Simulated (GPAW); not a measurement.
Consider KCuCl3 (Pm-3m).

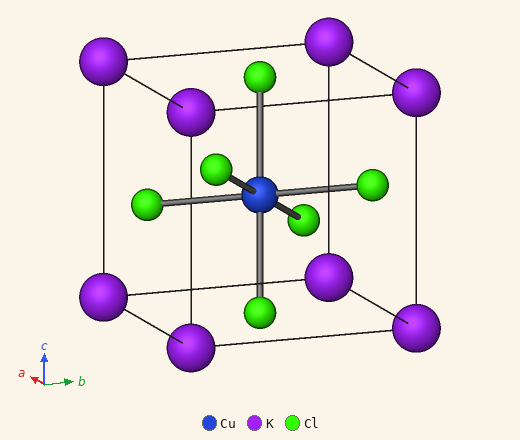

The structure (copper blue, potassium purple, chlorine green). Some periodic images of atoms are drawn too.

```
Cu K Cl
1.0
     4.79805    0.00000    0.00000
     0.00000    4.79805    0.00000
     0.00000    0.00000    4.79805
Cu K Cl
1 1 3
Direct
  0.50000 0.50000 0.50000
  0.00000 0.00000 0.00000
  0.50000 0.50000 0.00000
  0.50000 0.00000 0.50000
  0.00000 0.50000 0.50000
```

Absorber: atom 1, with 6 Cl at 2.40 Å (octahedral, site symmetry m-3m). Method: GPAW, LDA, excited-electron core hole (neutral cell), 10-atom cell with 6.8 Å between holes, 4×4×4 k points, dipole transitions, Gaussian full width 1.55 eV up to 4 eV, rising linearly to 3.5 eV at 25 eV.

Predict the near-edge structure at the Cu K edge.

Main maxima up to 30 eV above the zero (height): 8.6 eV (2.15), 13.4 eV (1.19) and 18.6 eV (1.45). A K edge sees empty p states on the absorber. The total-energy difference is 8960.33 eV. The tabulated edge of the element is 8979 eV. The functional leaves an error in such absolute values: in the free atom LDA prices this hole 18.3 eV below PBE (computed apart), and PBE is itself good to a few eV.

The Cu K spectrum (energy from the lowest empty level; intensity scaled to a mean of 1 over the first 20 eV):

```
E (eV)  intensity
  -2.0       0.00
  -0.5       0.03
   1.0       0.01
   2.5       0.04
   4.0       0.20
   5.5       0.81
   7.0       1.47
   8.5       2.14
  10.0       1.59
  11.5       1.05
  13.0       1.16
  14.5       0.99
  16.0       0.88
  17.5       1.33
  19.0       1.43
  20.5       1.06
  22.0       0.76
  23.5       0.69
  25.0       0.90
  26.5       1.16
  28.0       1.17
  29.5       1.22
  31.0       1.24
```

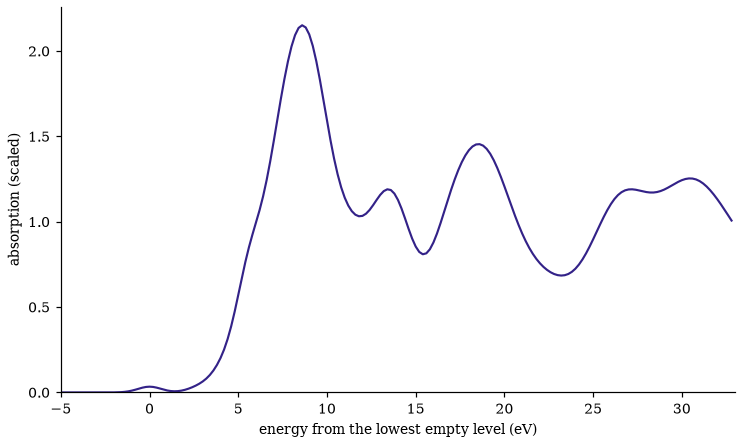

The Cu K edge.

The hole lies in one spin channel, while the script sums the empty states of both and takes the lower zero; where the two channels are split, this blurs and shifts the curve. The script folds with a Gaussian, whereas the core hole's own line is a Lorentzian, so the onset is too steep and the first peak too high. The unit cell's mesh shows no gap over 0.35 eV. That is right for a metallic compound; for a small-gap or correlated insulator it would be the fault of the functional or of the assumed magnetic order, and the hole would be screened too well. Quadrupole 1s→3d transitions, which feed the pre-edge, are not in the dipole spectrum. The starting moments shrank to 0.00 μB or less, so this is hardly a magnetic state. The mesh is coarse (0.33 Å⁻¹ between points), so small maxima may be mesh ripples. Lifetime broadening is put in by hand, and intensities beyond about 20 eV depend on it and on the partial waves; weight that the partial waves miss at high energy is lost. The structure is a computed Materials Project entry and may be a hypothetical form.

Measured cost of the runs behind these results (GPAW, LDA, spin-polarised, KCuCl3, cutoff 430 eV), all on 4 MPI ranks of Intel Xeon 6975P-C (Granite Rapids), shared host:

| run | atoms | k-mesh | spectrum's k-mesh | empty bands | core hole | wall time |
| --- | --- | --- | --- | --- | --- | --- |
| SCF | 5 | 5×5×5 | – | – | – | 9.1 s |
| core-level spectrum | 10 | 4×4×4 | 4×4×4 | 134 | XCH | 73 s |

[Banner, clock and machine lines of the logs are left out without a mark of their own.]

[Logs are printed without paths, hosts, clocks, repeated set-up lines and the standing remarks that a program may print on its own settings, such as how far it seeks lower states.]

[Hosts, paths, dates, database ids (printed as entryN), source tags and the programs' standing remarks are cut or masked in the printed files.]

[Lists of maxima count a maximum above −3 eV only where it reaches 4 % of the highest in the window and stands out from its surroundings by 2 % of it (1.5 % where it reaches 55 %); shoulders and weaker maxima are passed over, and of the rest the first, up to two pre-edge ones and the few strongest are named.]
